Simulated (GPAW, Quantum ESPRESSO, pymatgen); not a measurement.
**CsAu: relaxed cells against the measured structure**

A determination of CsAu (Zeitschrift fuer Anorganische und Allgemeine Chemie 619 1095 1993; from the Crystallography Open Database) has the symmetry Pm-3m by its coordinates and, in the standard setting, a = 4.2580 Å, at 293 K. The entry comes from a compilation or from a paper whose title names another subject. Of 1 other database entry left by a screen for date, conditions and known doubts (one for each paper, copies merged, outliers from papers on other subjects dropped), 1 agrees within 0.3 % on the edges; its volume differs by +0.3 %. The calculations give a static lattice, without the thermal and zero-point expansion that the measured cell holds, so a cell somewhat smaller than measured can be the better one. How near does each level of theory come, and at what cost?

Calculated with Quantum ESPRESSO 7.5; plane-wave DFT, scalar-relativistic, without spin-orbit coupling; levels PBEsol, LDA, vdW-DF-cx, rVV10, rev-vdW-DF2 and PBEsol-D3(BJ), program as each step says.

### 1. The structure

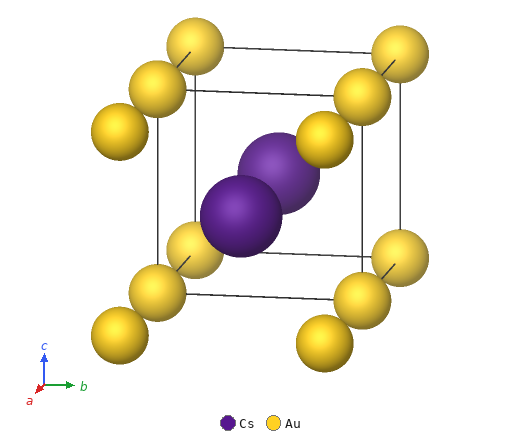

The cell as given, slightly off an axis (caesium purple, gold yellow). 2×1×1 cells are drawn. Some periodic images of atoms are drawn too.

### 2. PBEsol, the base run (Quantum ESPRESSO, GBRV 1.5 ultrasoft)

The work starts with PBEsol at the base settings of this series. The cutoff is 544 eV.

pw.in

```
&control
  calculation = 'vc-relax'
  pseudo_dir = './'
  outdir = './tmp'
  disk_io = 'none'
  tstress = .true.
  tprnfor = .true.
  forc_conv_thr = 3.89e-04
  etot_conv_thr = 1.0e-4
  nstep = 60
/
&system
  ibrav = 0
  nat = 2
  ntyp = 2
  ecutwfc = 40
  ecutrho = 240
  occupations = 'smearing'
  smearing = 'fd'
  degauss = 0.00367
/
&electrons
  conv_thr = 1.0e-08
  mixing_beta = 0.4
  electron_maxstep = 120
/
&ions
/
&cell
  press_conv_thr = 0.15
/
ATOMIC_SPECIES
  Cs 132.905 cs_pbesol_v1.uspp.F.UPF
  Au 196.967 au_pbesol_v1.uspp.F.UPF
CELL_PARAMETERS angstrom
  4.25800000 0.00000000 0.00000000
  0.00000000 4.25800000 0.00000000
  0.00000000 0.00000000 4.25800000
ATOMIC_POSITIONS crystal
  Cs 0.50000000 0.50000000 0.50000000
  Au 0.00000000 0.00000000 0.00000000
K_POINTS automatic
  8 8 8 0 0 0
```

Run with:

```console
OMP_NUM_THREADS=1 mpirun -n 4 pw.x -nk 4 -in pw.in > pw.x.log
```

What it wrote:

```text
Program PWSCF v.7.5 starts

     This program is part of the open-source Quantum ESPRESSO suite
     for quantum simulation of materials; please cite
         "P. Giannozzi et al., J. Phys.:Condens. Matter 21 395502 (2009);
         "P. Giannozzi et al., J. Phys.:Condens. Matter 29 465901 (2017);
         "P. Giannozzi et al., J. Chem. Phys. 152 154105 (2020);
          URL
     in publications or presentations arising from this work. More details at

     Parallel version (MPI & OpenMP), running on       4 processor cores
     Number of MPI processes:                 4
     Threads/MPI process:                     1

     MPI processes distributed on     1 nodes
     509646 MiB available memory on the printing compute node when the environment starts

     Current dimensions of program PWSCF are:
     Max number of different atomic species (ntypx) = 10
     Max number of k-points (npk) =  40000
     Max angular momentum in pseudopotentials (lmaxx) =  4
     Message from routine setup:
     using ibrav=0 with symmetry is DISCOURAGED, use correct ibrav instead

     K-points division:     npool     =       4
     Subspace diagonalization in iterative solution of the eigenvalue problem:
     a serial algorithm will be used

     G-vector sticks info
     --------------------
     sticks:   dense  smooth     PW     G-vecs:    dense   smooth      PW
     Sum        1229     829    249                32675    17845    2969

     Using Slab Decomposition

     bravais-lattice index     =            0
     lattice parameter (alat)  =       8.0465  a.u.
     unit-cell volume          =     520.9710 (a.u.)^3
     number of atoms/cell      =            2
     number of atomic types    =            2
     number of electrons       =        20.00
     number of Kohn-Sham states=           14
     kinetic-energy cutoff     =      40.0000  Ry
     charge density cutoff     =     240.0000  Ry
     scf convergence threshold =      1.0E-08
     mixing beta               =       0.4000
     number of iterations used =            8  plain     mixing
     energy convergence thresh.=      1.0E-04
     force convergence thresh. =      3.9E-04
     press convergence thresh. =      1.5E-01
     Exchange-correlation= SLA  PW   PSX  PSC
                           (   1   4  10   8   0   0   0)
     nstep                     =           60

     celldm(1)=   8.046454  celldm(2)=   0.000000  celldm(3)=   0.000000
     celldm(4)=   0.000000  celldm(5)=   0.000000  celldm(6)=   0.000000

     crystal axes: (cart. coord. in units of alat)
               a(1) = (   1.000000   0.000000   0.000000 )
               a(2) = (   0.000000   1.000000   0.000000 )
               a(3) = (   0.000000   0.000000   1.000000 )

     reciprocal axes: (cart. coord. in units 2 pi/alat)
               b(1) = (  1.000000  0.000000  0.000000 )
               b(2) = (  0.000000  1.000000  0.000000 )
               b(3) = (  0.000000  0.000000  1.000000 )

     PseudoPot. # 1 for Cs read from file:
     ./cs_pbesol_v1.uspp.F.UPF
     Pseudo is Ultrasoft + core correction, Zval =  9.0
     Generated by new atomic code, or converted to UPF format
     Using radial grid of  905 points,  6 beta functions with:
                l(1) =   0
                l(2) =   0
                l(3) =   1
                l(4) =   1
                l(5) =   2
                l(6) =   2
     Q(r) pseudized with  6 coefficients,  rinner =    1.500   1.500   1.500
                                                       1.500   1.500

     PseudoPot. # 2 for Au read from file:
     ./au_pbesol_v1.uspp.F.UPF
     Pseudo is Ultrasoft + core correction, Zval = 11.0
     Generated by new atomic code, or converted to UPF format
     Using radial grid of  985 points,  7 beta functions with:
                l(1) =   0
                l(2) =   0
                l(3) =   1
                l(4) =   1
[...]
Q(r) pseudized with  6 coefficients,  rinner =    1.900   1.900   1.900
                                                       1.900   1.900   1.900
                                                       1.900

     atomic species   valence    mass     pseudopotential
     Cs                9.00   132.90500     Cs( 1.00)
     Au               11.00   196.96700     Au( 1.00)

     48 Sym. Ops., with inversion, found

   Cartesian axes

     site n.     atom                  positions (alat units)
         1        Cs     tau(   1) = (   0.5000000   0.5000000   0.5000000  )
         2        Au     tau(   2) = (   0.0000000   0.0000000   0.0000000  )

     number of k points=    35  Fermi-Dirac smearing, width (Ry)=  0.0037
     [... k-point list left out ...]

     Dense  grid:    32675 G-vectors     FFT dimensions: (  40,  40,  40)

     Smooth grid:    17845 G-vectors     FFT dimensions: (  36,  36,  36)

     Estimated max dynamical RAM per process >      81.79 MB

     Estimated total dynamical RAM >     303.24 MB

     Check: negative core charge=   -0.000006

     Initial potential from superposition of free atoms

     starting charge      19.9621, renormalised to      20.0000
     Starting wfcs are   22 randomized atomic wfcs

     total cpu time spent up to now is        1.1 secs

     per-process dynamical memory:    38.2 Mb

[...]
charge density cutoff     =     240.0000  Ry
     scf convergence threshold =      1.0E-10
     mixing beta               =       0.4000
     number of iterations used =            8  plain     mixing
     press convergence thresh. =      1.5E-01
     Exchange-correlation= SLA  PW   PSX  PSC
                           (   1   4  10   8   0   0   0)

     celldm(1)=   8.046454  celldm(2)=   0.000000  celldm(3)=   0.000000
     celldm(4)=   0.000000  celldm(5)=   0.000000  celldm(6)=   0.000000

     crystal axes: (cart. coord. in units of alat)
               a(1) = (   0.975549   0.000000   0.000000 )
               a(2) = (   0.000000   0.975549   0.000000 )
               a(3) = (   0.000000   0.000000   0.975549 )

     reciprocal axes: (cart. coord. in units 2 pi/alat)
               b(1) = (  1.025064  0.000000  0.000000 )
               b(2) = (  0.000000  1.025064  0.000000 )
               b(3) = (  0.000000  0.000000  1.025064 )

     PseudoPot. # 1 for Cs read from file:
     ./cs_pbesol_v1.uspp.F.UPF
     Pseudo is Ultrasoft + core correction, Zval =  9.0
     Generated by new atomic code, or converted to UPF format
     Using radial grid of  905 points,  6 beta functions with:
[...]
Q(r) pseudized with  6 coefficients,  rinner =    1.500   1.500   1.500
                                                       1.500   1.500

     PseudoPot. # 2 for Au read from file:
     ./au_pbesol_v1.uspp.F.UPF
     Pseudo is Ultrasoft + core correction, Zval = 11.0
     Generated by new atomic code, or converted to UPF format
     Using radial grid of  985 points,  7 beta functions with:
[...]
l(3) =   1
                l(4) =   1
                l(5) =   2
                l(6) =   2
                l(7) =   3
     Q(r) pseudized with  6 coefficients,  rinner =    1.900   1.900   1.900
                                                       1.900   1.900   1.900
                                                       1.900

     atomic species   valence    mass     pseudopotential
     Cs                9.00   132.90500     Cs( 1.00)
     Au               11.00   196.96700     Au( 1.00)

     48 Sym. Ops., with inversion, found

   Cartesian axes

     site n.     atom                  positions (alat units)
         1        Cs     tau(   1) = (   0.4877746   0.4877746   0.4877746  )
         2        Au     tau(   2) = (   0.0000000   0.0000000   0.0000000  )

     number of k points=    35  Fermi-Dirac smearing, width (Ry)=  0.0037
     [... k-point list left out ...]

     Dense  grid:    30551 G-vectors     FFT dimensions: (  40,  40,  40)

     Smooth grid:    16519 G-vectors     FFT dimensions: (  32,  32,  32)

     Estimated max dynamical RAM per process >      77.82 MB

     Estimated total dynamical RAM >     288.90 MB

     Check: negative core charge=   -0.000005

     Initial potential from superposition of free atoms

     starting charge      19.9621, renormalised to      20.0000
     Starting wfcs are   22 randomized atomic wfcs

[...]
per-process dynamical memory:    63.9 Mb

     Self-consistent Calculation

[...]
c_bands:  1 eigenvalues not converged
[...]
total energy              =    -177.66922282 Ry
[...]
iteration # 15     ecut=    40.00 Ry     beta= 0.40
     Davidson diagonalization with overlap
     ethr =  1.18E-09,  avg # of iterations =  2.0

     total cpu time spent up to now is       48.8 secs

     total energy              =    -177.66922283 Ry
     estimated scf accuracy    <       0.00000012 Ry

     iteration # 16     ecut=    40.00 Ry     beta= 0.40
     Davidson diagonalization with overlap
     ethr =  5.85E-10,  avg # of iterations =  1.4

     total cpu time spent up to now is       49.1 secs

     total energy              =    -177.66922282 Ry
     estimated scf accuracy    <       0.00000004 Ry

     iteration # 17     ecut=    40.00 Ry     beta= 0.40
     Davidson diagonalization with overlap
     ethr =  2.17E-10,  avg # of iterations =  2.0

     total cpu time spent up to now is       49.4 secs

     total energy              =    -177.66922283 Ry
     estimated scf accuracy    <          2.6E-09 Ry

     iteration # 18     ecut=    40.00 Ry     beta= 0.40
     Davidson diagonalization with overlap
     ethr =  1.29E-11,  avg # of iterations =  4.2

     total cpu time spent up to now is       49.8 secs

     total energy              =    -177.66922283 Ry
     estimated scf accuracy    <          1.2E-10 Ry

     iteration # 19     ecut=    40.00 Ry     beta= 0.40
     Davidson diagonalization with overlap
     ethr =  6.02E-13,  avg # of iterations =  3.7

     total cpu time spent up to now is       50.2 secs

     End of self-consistent calculation
     [... eigenvalues left out ...]
     the Fermi energy is     7.0574 ev

!    total energy              =    -177.66922283 Ry
     estimated scf accuracy    <          6.5E-11 Ry
     smearing contrib. (-TS)   =      -0.00000019 Ry
     internal energy E=F+TS    =    -177.66922265 Ry

     The total energy is F=E-TS. E is the sum of the following terms:
     one-electron contribution =     -13.85897932 Ry
     hartree contribution      =      21.40293790 Ry
     xc contribution           =     -91.97186565 Ry
     ewald contribution        =     -93.24131558 Ry

     convergence has been achieved in  19 iterations

     Forces acting on atoms (cartesian axes, Ry/au):

     atom    1 type  1   force =     0.00000000    0.00000000    0.00000000
     atom    2 type  2   force =     0.00000000    0.00000000    0.00000000

     Total force =     0.000000     Total SCF correction =     0.000000

     Computing stress (Cartesian axis) and pressure

          total   stress  (Ry/bohr**3)                   (kbar)     P=        0.13
   0.00000091   0.00000000   0.00000000            0.13        0.00        0.00
   0.00000000   0.00000091   0.00000000            0.00        0.13        0.00
   0.00000000   0.00000000   0.00000091            0.00        0.00        0.13

     Message from routine punch:
     Nothing written, as per user request (disk_io='none')

     [... timings left out ...]
=------------------------------------------------------------------------------=
   JOB DONE.
=------------------------------------------------------------------------------=
```

It took 52 s on 4 MPI ranks of Arm Neoverse V2, shared host; peak memory 0.55 GiB.

Relaxation path:

```tsv
step	energy less that of the first step (eV)	largest force (eV/Å)	volume (Å³)
1	0.0000	0.0000	77.20
2	-0.0019	0.0000	76.85
3	-0.0045	0.0000	76.34
4	-0.0081	0.0000	75.57
5	-0.0123	0.0000	74.42
6	-0.0161	0.0000	72.72
7	-0.0168	0.0000	71.55
8	-0.0168	0.0000	71.67
9	-0.0168	0.0000	71.67
```

```tsv
conventional cell, symmetrised	before	after	change
a (Å)	4.258	4.154	-2.4 %
b (Å)	4.258	4.154	-2.4 %
c (Å)	4.258	4.154	-2.4 %
volume (Å³/atom)	38.60	35.84	-7.2 %
```

Final coordinates:

```cif
data_structure
_symmetry_space_group_name_H-M 'P 1'
_symmetry_Int_Tables_number 1
_cell_length_a 4.1539
_cell_length_b 4.1539
_cell_length_c 4.1539
_cell_angle_alpha 90.000
_cell_angle_beta 90.000
_cell_angle_gamma 90.000
_cell_volume 71.67
loop_
_atom_site_label
_atom_site_type_symbol
_atom_site_fract_x
_atom_site_fract_y
_atom_site_fract_z
_atom_site_occupancy
Cs1 Cs 0.50000 0.50000 0.50000 1
Au2 Au 0.00000 0.00000 0.00000 1
```

Quantum ESPRESSO ends a cell relaxation with one calculation on a basis chosen anew, whose energy isn't comparable with those of the walk. The program keeps the symmetry of the start, so no distortion to lower symmetry was tested.

Conventional cell: a = 4.1539 Å (-2.45 %); volume 35.837 Å³ an atom.

PBEsol: volume error -7.2 %.

### 3. LDA

The local density approximation comes next; it usually gives cells that are too small.

Edit pw.in of step 2 so:

```diff
@@ -32,4 +32,4 @@
 ATOMIC_SPECIES
-  Cs 132.905 cs_pbesol_v1.uspp.F.UPF
-  Au 196.967 au_pbesol_v1.uspp.F.UPF
+  Cs 132.905 cs_lda_v1.uspp.F.UPF
+  Au 196.967 au_lda_v1.uspp.F.UPF
 CELL_PARAMETERS angstrom
```

What it wrote:

```text
[banner, memory and clock lines left out]
Program PWSCF v.7.5 starts

          URL

     Message from routine setup:
     using ibrav=0 with symmetry is DISCOURAGED, use correct ibrav instead

     G-vector sticks info

     bravais-lattice index     =            0
     lattice parameter (alat)  =       8.0465  a.u.
     unit-cell volume          =     520.9710 (a.u.)^3
     number of atoms/cell      =            2
[...]
Total force =     0.000000     Total SCF correction =     0.000000

     Computing stress (Cartesian axis) and pressure

          total   stress  (Ry/bohr**3)                   (kbar)     P=        0.14
[...]
0.00000000   0.00000094   0.00000000            0.00        0.14        0.00
   0.00000000   0.00000000   0.00000094            0.00        0.00        0.14

     Message from routine punch:
     Nothing written, as per user request (disk_io='none')

     [... timings left out ...]
[key lines of the parts left out:]
!    total energy              =    -177.97426433 Ry
the Fermi energy is     7.8176 ev
convergence has been achieved in  15 iterations
```

It took 47 s on 4 MPI ranks; peak memory 0.55 GiB; 3.1 min of CPU time.

Conventional cell: a = 4.0324 Å (-5.30 %); volume 32.783 Å³ an atom.

LDA: volume error -15.1 %, against -7.2 % for PBEsol; the edges move by 2.93 % at most.

### 4. vdW-DF-cx

vdW-DF-cx is a nonlocal functional that holds dispersion in the density itself; it runs on the PBE potentials.

Edit pw.in of step 3 so:

```diff
@@ -20,2 +20,3 @@
   degauss = 0.00367
+  input_dft = 'vdw-df-cx'
 /
@@ -32,4 +33,4 @@
 ATOMIC_SPECIES
-  Cs 132.905 cs_lda_v1.uspp.F.UPF
-  Au 196.967 au_lda_v1.uspp.F.UPF
+  Cs 132.905 cs_pbe_v1.uspp.F.UPF
+  Au 196.967 au_pbe_v1.uspp.F.UPF
 CELL_PARAMETERS angstrom
```

What it wrote:

```text
[banner, memory and clock lines left out]
Program PWSCF v.7.5 starts

          URL

     IMPORTANT: XC functional enforced from input :
     Exchange-correlation= VDW-DF-CX
                           (   1   4  27   0   1   0   0)
     Any further DFT definition will be discarded
     Please, verify this is what you really want

     Message from routine setup:
     using ibrav=0 with symmetry is DISCOURAGED, use correct ibrav instead

[...]
0.00000000   0.00000000   0.00000147            0.00        0.00        0.22

     Message from routine punch:
     Nothing written, as per user request (disk_io='none')

     [... timings left out ...]
Note: The following floating-point exceptions are signalling: IEEE_UNDERFLOW_FLAG
Note: The following floating-point exceptions are signalling: IEEE_UNDERFLOW_FLAG
Note: The following floating-point exceptions are signalling: IEEE_UNDERFLOW_FLAG
Note: The following floating-point exceptions are signalling: IEEE_UNDERFLOW_FLAG
[key lines of the parts left out:]
!    total energy              =    -177.53887397 Ry
the Fermi energy is     6.9412 ev
convergence has been achieved in  13 iterations
```

Run time: 71 s. Hardware: 4 MPI ranks; peak memory 0.49 GiB; 4.7 min of CPU time.

Conventional cell: a = 4.1790 Å (-1.86 %); volume 36.490 Å³ an atom.

vdW-DF-cx: volume error -5.5 %, against -7.2 % for PBEsol; the edges move by 0.60 % at most.

### 5. PBEsol, fixed cell

Holding the measured cell shows how hard the functional pushes on it.

Edit pw.in of step 4 so:

```diff
@@ -1,3 +1,3 @@
 &control
-  calculation = 'vc-relax'
+  calculation = 'relax'
   pseudo_dir = './'
@@ -20,3 +20,2 @@
   degauss = 0.00367
-  input_dft = 'vdw-df-cx'
 /
@@ -29,8 +28,5 @@
 /
-&cell
-  press_conv_thr = 0.15
-/
 ATOMIC_SPECIES
-  Cs 132.905 cs_pbe_v1.uspp.F.UPF
-  Au 196.967 au_pbe_v1.uspp.F.UPF
+  Cs 132.905 cs_pbesol_v1.uspp.F.UPF
+  Au 196.967 au_pbesol_v1.uspp.F.UPF
 CELL_PARAMETERS angstrom
```

What it wrote:

```text
[banner, memory and clock lines left out]
Program PWSCF v.7.5 starts

          URL

     Message from routine setup:
     using ibrav=0 with symmetry is DISCOURAGED, use correct ibrav instead

     G-vector sticks info

     bravais-lattice index     =            0
     lattice parameter (alat)  =       8.0465  a.u.
     unit-cell volume          =     520.9710 (a.u.)^3
     number of atoms/cell      =            2
[...]
bfgs converged in   1 scf cycles and   0 bfgs steps
     (criteria: energy <  1.0E-04 Ry, force <  3.9E-04 Ry/Bohr)

     End of BFGS Geometry Optimization

     Final energy             =    -177.6679885382 Ry
Begin final coordinates

ATOMIC_POSITIONS (crystal)
Cs               0.5000000000        0.5000000000        0.5000000000
Au               0.0000000000        0.0000000000        0.0000000000
End final coordinates

     Message from routine punch:
     Nothing written, as per user request (disk_io='none')

     [... timings left out ...]
[key lines of the parts left out:]
!    total energy              =    -177.66798854 Ry
the Fermi energy is     6.2865 ev
convergence has been achieved in  11 iterations
```

It took 8.1 s on 4 MPI ranks; peak memory 0.47 GiB.

Fixed cell: the pressure is -0.9 GPa, so this level wants a smaller cell.

[end of part 1 of 2]

[Logs are printed without paths, hosts, clocks, repeated set-up lines and the standing remarks that a program may print on its own settings, such as how far it seeks lower states.]

[Hosts, paths, dates, database ids (printed as entryN), source tags and the programs' standing remarks are cut or masked in the printed files.]

[Quantum ESPRESSO's closing line is left out.]
